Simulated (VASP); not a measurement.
# LiTaO3: the band gap up a ladder of functionals

How does the gap of LiTaO3 depend on the functional? The levels: LDA, PBE, TB-mBJ, HSE06, PBE + SOC and TB-mBJ + SOC. The start is a cell from a database of measured crystal structures.

Program: VASP 6.6.1. Level of theory: LDA; plane waves and PAW (Li_sv, Ta_pv, O), in the first sound run; inputs show where later runs differ. Results are calculated unless marked as measured.

## 1. The starting structure

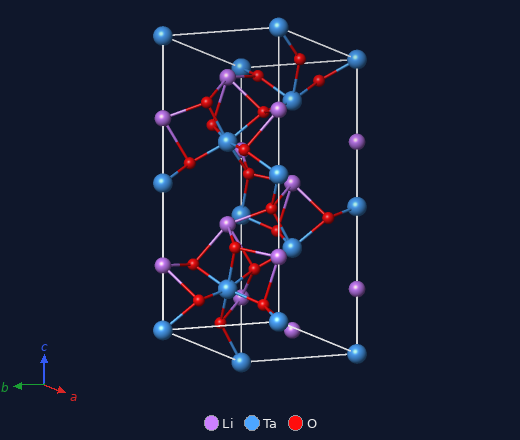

The cell as given, from a free direction (lithium purple, tantalum blue, oxygen red). This picture shows the conventional cell, with its axes. Bonds to atoms that aren't drawn are left out. Some periodic images of atoms are drawn too.

Coordinates:

```xyz
10
Lattice="2.5770 1.4878 4.5943 -2.5770 1.4878 4.5943 0.0000 -2.9757 4.5943" Properties=species:S:1:pos:R:3 pbc="T T T"
Li    0.0000    0.0000    3.8703
Li    0.0000    0.0000   10.7618
Ta    0.0000    0.0000    0.0124
Ta    0.0000    0.0000    6.9039
O    -0.6299   -1.4430    5.5564
O     1.5647    0.1760    5.5564
O    -0.9348    1.2670    5.5564
O    -1.6422   -0.2208    7.8536
O     0.6299    1.5326    7.8536
O     1.0123   -1.3118    7.8536
```

## 2. Bands with LDA, k 3×3×3

The mesh alone shows little of the dispersion and can miss band extrema, so KPOINTS_OPT adds a path through the symmetry points after the self-consistent cycle. LDA, the lowest rung, knows the local density alone.

File INCAR:

```
SYSTEM = LiTaO3
PREC = Accurate
ENCUT = 650
EDIFF = 1E-06
NELM = 100
ISMEAR = 0
SIGMA = 0.02
LREAL = .FALSE.
ALGO = Normal
GGA = CA
NBANDS = 56
LASPH = .TRUE.
LORBIT = 11
LWAVE = .FALSE.
LCHARG = .FALSE.
KPAR = 2
NCORE = 4
```

File POSCAR:

```
LiTaO3
1.0
    2.5770000000      1.4878316437      4.5943333333
   -2.5770000000      1.4878316437      4.5943333333
    0.0000000000     -2.9756632874      4.5943333333
Li Ta O
2 2 6
Direct
    0.2808000000      0.2808000000      0.2808000000
    0.7808000000      0.7808000000      0.7808000000
    0.0009000000      0.0009000000      0.0009000000
    0.5009000000      0.5009000000      0.5009000000
    0.1192700000      0.3637000000      0.7264300000
    0.7264300000      0.1192700000      0.3637000000
    0.3637000000      0.7264300000      0.1192700000
    0.2264300000      0.8637000000      0.6192700000
    0.8637000000      0.6192700000      0.2264300000
    0.6192700000      0.2264300000      0.8637000000
```

File KPOINTS:

```
Automatic mesh
0
Gamma
3 3 3
0 0 0
```

File KPOINTS_OPT:

```
Line mode
12
Line-mode
Reciprocal
  0.00000000   0.00000000   0.00000000 GAMMA
  0.50000000   0.00000000   0.00000000 L

  0.50000000   0.00000000   0.00000000 L
  0.50000000   0.23658182  -0.23658182 B1

  0.76341818   0.50000000   0.23658182 B
  0.50000000   0.50000000   0.50000000 Z

  0.50000000   0.50000000   0.50000000 Z
  0.00000000   0.00000000   0.00000000 GAMMA

  0.00000000   0.00000000   0.00000000 GAMMA
  0.36829091   0.00000000  -0.36829091 X

  0.63170909   0.36829091   0.00000000 Q
  0.50000000   0.50000000   0.00000000 F

  0.50000000   0.50000000   0.00000000 F
  0.63170909   0.63170909   0.23658182 P1

  0.63170909   0.63170909   0.23658182 P1
  0.50000000   0.50000000   0.50000000 Z

  0.50000000   0.00000000   0.00000000 L
  0.76341818   0.36829091   0.36829091 P
```

Potentials, in the order of the species: Li_sv, Ta_pv and O (PBE family, release 64).

Launch:

```bash
$ mpirun -np 8 vasp_std
```

What it wrote:

```text
[banner, memory and clock lines left out]
running    8 mpi-ranks, on    1 nodes
 distrk:  each k-point on    4 cores,    2 groups
 distr:  one band on    4 cores,    1 groups

 POSCAR found type information on POSCAR LiTaO
 POSCAR found :  3 types and      10 ions
|                                                                             |
|               ----> ADVICE to this user running VASP <----                  |
|                                                                             |
|     You enforced a specific xc type in the INCAR file but a different       |
|     [... a line on the potential file left out ...]
|     I HOPE YOU KNOW WHAT YOU ARE DOING!                                     |
|                                                                             |

 LDA part: xc-table for (Slater(with rela. corr.)+CA(PZ))
 , standard interpolation
 POSCAR, INCAR and KPOINTS ok, starting setup
 FFT: planning ... GRIDC
 FFT: planning ... GRID_SOFT
 FFT: planning ... GRID
 WAVECAR not read
 entering main loop
       N       E                     dE             d eps       ncg     rms          rms(c)
DAV:   1     0.600824098140E+03    0.60082E+03   -0.36878E+04   672   0.141E+03
DAV:   2    -0.513300341607E+02   -0.65215E+03   -0.60983E+03   752   0.394E+02
DAV:   3    -0.103751207198E+03   -0.52421E+02   -0.51768E+02   792   0.108E+02
DAV:   4    -0.107656601998E+03   -0.39054E+01   -0.38636E+01  1256   0.162E+01
DAV:   5    -0.107702728191E+03   -0.46126E-01   -0.46124E-01   752   0.224E+00    0.504E+01
DAV:   6    -0.926781493002E+02    0.15025E+02   -0.30446E+01   736   0.348E+01    0.171E+01
DAV:   7    -0.922355448376E+02    0.44260E+00   -0.27041E+00   784   0.789E+00    0.136E+01
DAV:   8    -0.921582781493E+02    0.77267E-01   -0.11300E+00   792   0.580E+00    0.699E+00
DAV:   9    -0.920433870789E+02    0.11489E+00   -0.17591E-01   776   0.239E+00    0.462E-01
DAV:  10    -0.920399639095E+02    0.34232E-02   -0.48983E-02   824   0.101E+00    0.413E-01
DAV:  11    -0.920386491794E+02    0.13147E-02   -0.55834E-03   776   0.321E-01    0.765E-02
DAV:  12    -0.920386497871E+02   -0.60774E-06   -0.11483E-04   848   0.626E-02    0.382E-02
DAV:  13    -0.920386450813E+02    0.47059E-05   -0.42022E-05   864   0.310E-02    0.100E-02
DAV:  14    -0.920386450191E+02    0.62125E-07   -0.22284E-06   776   0.910E-03
   1 F= -.92038645E+02 E0= -.92038645E+02  d E =-.944197E-82
 Start KPOINTS_OPT (optional k-point list driver)
k-point batch [1-6\108]
       N       E                     dE             ncg
DAV:   1    -0.428166976588E+03   -0.23200E+04      672
DAV:   2    -0.416124066260E+04   -0.37331E+04      760
DAV:   3    -0.443865483366E+04   -0.27741E+03      800
DAV:   4    -0.446300539860E+04   -0.24351E+02     1288
DAV:   5    -0.446332964476E+04   -0.32425E+00      760
DAV:   6    -0.446333437149E+04   -0.47267E-02      944
DAV:   7    -0.446333451335E+04   -0.14187E-03      760
DAV:   8    -0.446333452035E+04   -0.69944E-05      728
DAV:   9    -0.446333452079E+04   -0.44142E-06      568
[...]
k-point batch [103-108\108]
       N       E                     dE             ncg
DAV:   1    -0.328204813974E+03   -0.11291E+05      672
DAV:   2    -0.416977721878E+04   -0.38416E+04      760
DAV:   3    -0.445803112245E+04   -0.28825E+03      808
DAV:   4    -0.448324174620E+04   -0.25211E+02     1272
DAV:   5    -0.448357120393E+04   -0.32946E+00      768
DAV:   6    -0.448357571903E+04   -0.45151E-02      944
DAV:   7    -0.448357583370E+04   -0.11466E-03      808
DAV:   8    -0.448357583878E+04   -0.50876E-05      704
DAV:   9    -0.448357583891E+04   -0.12861E-06      592
```

Wall time 34 s (8 MPI ranks of Intel Xeon 6975P-C (Granite Rapids), shared host); peak memory 1.6 GiB.

The logs omit lines about the potential files and the build; timing stands in the text.

OUTCAR, selected parts (step 2):

```text
ion  position               nearest neighbor table
   1  0.281  0.281  0.281-   8 2.04  10 2.04   9 2.04   4 3.03   3 3.07   3 3.07   3 3.07
   2  0.781  0.781  0.781-   7 2.04   6 2.04   5 2.04   3 3.03   4 3.07   4 3.07   4 3.07
   3  0.001  0.001  0.001-   5 1.91   6 1.91   7 1.91   9 2.07   8 2.07  10 2.07   2 3.03   1 3.07
                             1 3.07   1 3.07
   4  0.501  0.501  0.501-   9 1.91  10 1.91   8 1.91   5 2.07   7 2.07   6 2.07   1 3.03   2 3.07
                             2 3.07   2 3.07
   5  0.119  0.364  0.726-   3 1.91   2 2.04   4 2.07
   6  0.726  0.119  0.364-   3 1.91   2 2.04   4 2.07
   7  0.364  0.726  0.119-   3 1.91   2 2.04   4 2.07
   8  0.226  0.864  0.619-   4 1.91   1 2.04   3 2.07
   9  0.864  0.619  0.226-   4 1.91   1 2.04   3 2.07
  10  0.619  0.226  0.864-   4 1.91   1 2.04   3 2.07

  LATTYP: Found a trigonal (rhomboedric) cell.
 ALAT       =     5.4737985693
 COS(alpha) =     0.5567168643

 Subroutine GETGRP returns: Found  6 space group operations
 (whereof  3 operations were pure point group operations)

The static configuration has the point symmetry C_3 .
 The point group associated with its full space group is C_3v.

 Found      6 irreducible k-points:

   k-points           NKPTS =      6   k-points in BZ     NKDIM =      6   number of bands    NBANDS=     56

   dimension x,y,z NGX =    48 NGY =   48 NGZ =   48
   dimension x,y,z NGXF=    96 NGYF=   96 NGZF=   96

   ENCUT  =  650.0 eV  47.77 Ry    6.91 a.u.  11.38 11.38 11.38*2*pi/ulx,y,z

   NELECT =      64.0000    total number of electrons

 k-points in reciprocal lattice and weights: Automatic mesh
   0.00000000  0.00000000  0.00000000       0.037
   0.33333333  0.00000000 -0.00000000       0.222
   0.33333333  0.33333333 -0.00000000       0.222
  -0.33333333  0.33333333  0.00000000       0.222
   0.33333333  0.33333333  0.33333333       0.074
  -0.33333333  0.33333333  0.33333333       0.222

 average (electrostatic) potential at core
       1 -59.1731       2 -59.1731       3 -39.9018       4 -39.9018       5 -71.4209
       6 -71.4209       7 -71.4209       8 -71.4209       9 -71.4209      10 -71.4209

 E-fermi :   1.6485

 k-point     1 :       0.0000    0.0000    0.0000
  band No.  band energies     occupation
    ...
     28       0.9040      2.00000
     29       0.9040      2.00000
     30       1.0206      2.00000
     31       1.3788      2.00000
     32       1.3788      2.00000
     33       5.1409      0.00000
     34       5.1409      0.00000
     35       5.4992      0.00000
     36       7.2381      0.00000
     37       7.2381      0.00000
    ...

 k-point     2 :       0.3333    0.0000   -0.0000
  band No.  band energies     occupation
    ...
     28       0.9164      2.00000
     29       0.9632      2.00000
     30       1.0606      2.00000
     31       1.1865      2.00000
     32       1.2943      2.00000
     33       5.5768      0.00000
     34       5.7046      0.00000
     35       6.1613      0.00000
     36       6.8897      0.00000
     37       7.2065      0.00000
    ...

 k-point     3 :       0.3333    0.3333   -0.0000
  band No.  band energies     occupation
    ...
     28       0.5873      2.00000
     29       0.7679      2.00000
     30       0.9149      2.00000
     31       1.0393      2.00000
     32       1.1981      2.00000
     33       5.2303      0.00000
     34       5.9337      0.00000
     35       6.3921      0.00000
     36       6.5558      0.00000
     37       7.2343      0.00000
    ...

  Total       -2.9320082     -2.9320082     -2.8407645     -0.0000000     -0.0000000      0.0000000
  in kB      -44.4461141    -44.4461141    -43.0629572     -0.0000000     -0.0000000      0.0000000
  external PRESSURE =     -43.9850618 kB  Pullay stress =       0.0000000 kB

  energy-cutoff  :      650.00
  volume of cell :      105.69
      direct lattice vectors                 reciprocal lattice vectors
     2.577000000  1.487831644  4.594333333     0.194024059  0.112019843  0.072553145
    -2.577000000  1.487831644  4.594333333    -0.194024059  0.112019843  0.072553145
     0.000000000 -2.975663287  4.594333333     0.000000000 -0.224039685  0.072553145

 POSITION                                       TOTAL-FORCE (eV/Angst)
 -----------------------------------------------------------------------------------
      0.00000      0.00000      3.87027         0.000000     -0.000000      0.059187
      0.00000      0.00000     10.76177         0.000000      0.000000      0.059187
      0.00000      0.00000      0.01240         0.000000     -0.000000     -0.259426
      0.00000      0.00000      6.90390         0.000000     -0.000000     -0.259426
     -0.62990     -1.44303      5.55639         0.002252      0.078917      0.066746
      1.56465      0.17601      5.55639        -0.069470     -0.037508      0.066746
     -0.93476      1.26702      5.55639         0.067218     -0.041409      0.066746
     -1.64224     -0.22081      7.85355        -0.067218     -0.041409      0.066746
      0.62990      1.53263      7.85355        -0.002252      0.078917      0.066746
      1.01235     -1.31182      7.85355         0.069470     -0.037508      0.066746
 -----------------------------------------------------------------------------------
    total drift:                               -0.000000     -0.000000     -0.000428

  FREE ENERGIE OF THE ION-ELECTRON SYSTEM (eV)
  ---------------------------------------------------
  free  energy   TOTEN  =       -92.0386450191 eV

  energy  without entropy=      -92.0386450191  energy(sigma->0) =      -92.03864502

 total charge
# of ion       s       p       d       tot
------------------------------------------
    1        2.016   0.063   0.000   2.079
    2        2.016   0.063   0.000   2.079
    3        0.356   6.364   2.145   8.865
    4        0.356   6.364   2.145   8.865
    5        1.547   3.510   0.000   5.057
    6        1.547   3.510   0.000   5.057
    7        1.547   3.510   0.000   5.057
    8        1.547   3.510   0.000   5.057
    9        1.547   3.510   0.000   5.057
   10        1.547   3.510   0.000   5.057
--------------------------------------------------
tot         14.028  33.916   4.289  52.233

[... 3 further parts left out ...]
```

Spin-orbit coupling is off here; with elements this heavy it splits and shifts levels by tenths of an eV or more. The PAW data sets were made with PBE, though LDA sets exist; this is a small mismatch. At this level the cell is under a tension of 4.4 GPa, so at these settings it is away from equilibrium.

This step gave:

```yaml
scf_cycles: 14
electrons: 64
bands: 56
irreducible_k_points: 6
symmetry_operations: 6
free_energy_toten: -92.0386 eV
fermi_energy: 1.649 eV
pressure: -4.399 GPa
metallic: no
least_gap_on_mesh_and_path: 3.741 eV
least_direct_gap_on_mesh_and_path: 3.762 eV
valence_top_at_k: 0.1364, 0.1364, 0.1364
conduction_bottom_at_k: 0, 0, 0
least_direct_gap_at_k: 0, 0, 0
```

Electronic bands along the path, in eV, zero at the valence-band top; v1 is the highest filled band, c1 the lowest empty one:

```
    point     v4     v3     v2     v1    c1    c2    c3    c4
        Γ  -0.50  -0.38  -0.02  -0.02  3.74  3.74  4.10  5.84
        L  -0.36  -0.36  -0.25  -0.25  4.55  4.55  5.23  5.23
       B1  -0.69  -0.69  -0.32  -0.32  4.32  4.32  5.18  5.18
jump to B  -0.69  -0.69  -0.32  -0.32  4.32  4.32  5.18  5.18
        Z  -0.31  -0.31  -0.31  -0.31  5.13  5.13  5.43  5.43
        Γ  -0.50  -0.38  -0.02  -0.02  3.74  3.74  4.10  5.84
        X  -0.84  -0.54  -0.44  -0.15  3.94  4.49  5.16  5.22
jump to Q  -0.84  -0.54  -0.44  -0.15  3.94  4.49  5.16  5.22
        F  -0.87  -0.59  -0.44  -0.27  3.81  4.46  5.08  5.15
       P1  -0.83  -0.79  -0.51  -0.17  4.23  4.51  5.11  5.30
        Z  -0.31  -0.31  -0.31  -0.31  5.13  5.13  5.43  5.43
jump to L  -0.36  -0.36  -0.25  -0.25  4.55  4.55  5.23  5.23
        P  -0.83  -0.79  -0.51  -0.17  4.23  4.51  5.11  5.30
```

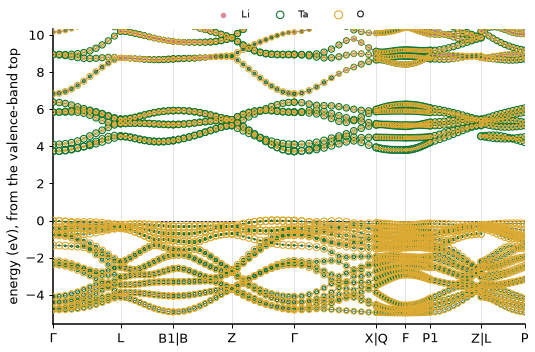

Electronic bands along the path; dots are coloured as in the legend, and their area grows with the weight.

Force by atom:

```csv
atom,x (eV/Å),y (eV/Å),z (eV/Å),size
Li1,0.000,0.000,0.059,0.059
Li2,0.000,0.000,0.059,0.059
Ta3,0.000,0.000,-0.259,0.259
Ta4,0.000,0.000,-0.259,0.259
O5,0.002,0.079,0.067,0.103
O6,-0.069,-0.038,0.067,0.103
O7,0.067,-0.041,0.067,0.103
O8,-0.067,-0.041,0.067,0.103
O9,-0.002,0.079,0.067,0.103
O10,0.069,-0.038,0.067,0.103
```

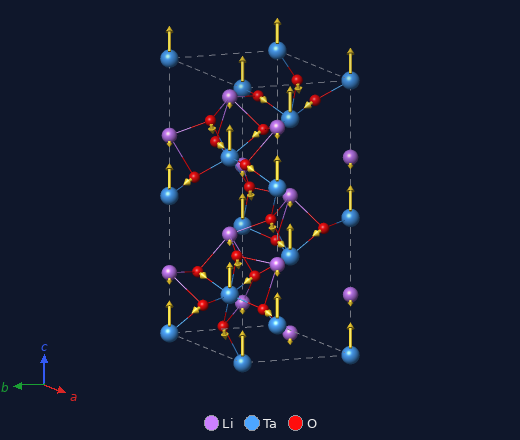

Force as arrows, the longest 0.259 eV/Å. Bonds to atoms that aren't drawn are left out. Some periodic images of atoms are drawn too.

The gap is 3.74 eV, indirect. The direct gap lies only 0.021 eV higher.

[end of part 1 of 4]

[Lines on the potential files, build, host, timing and source positions are cut from VASP's logs without a mark.]

[Logs are printed without paths, hosts, clocks, repeated set-up lines and the standing remarks that a program may print on its own settings, such as how far it seeks lower states.]

[Hosts, paths, dates, database ids (printed as entryN), source tags and the programs' standing remarks are cut or masked in the printed files.]

[A measured line is paired with the nearest computed mode of its activity, which favours agreement.]

[In band tables of VASP the shares of atoms and orbitals are scaled to a sum of 1 inside the atoms' spheres.]
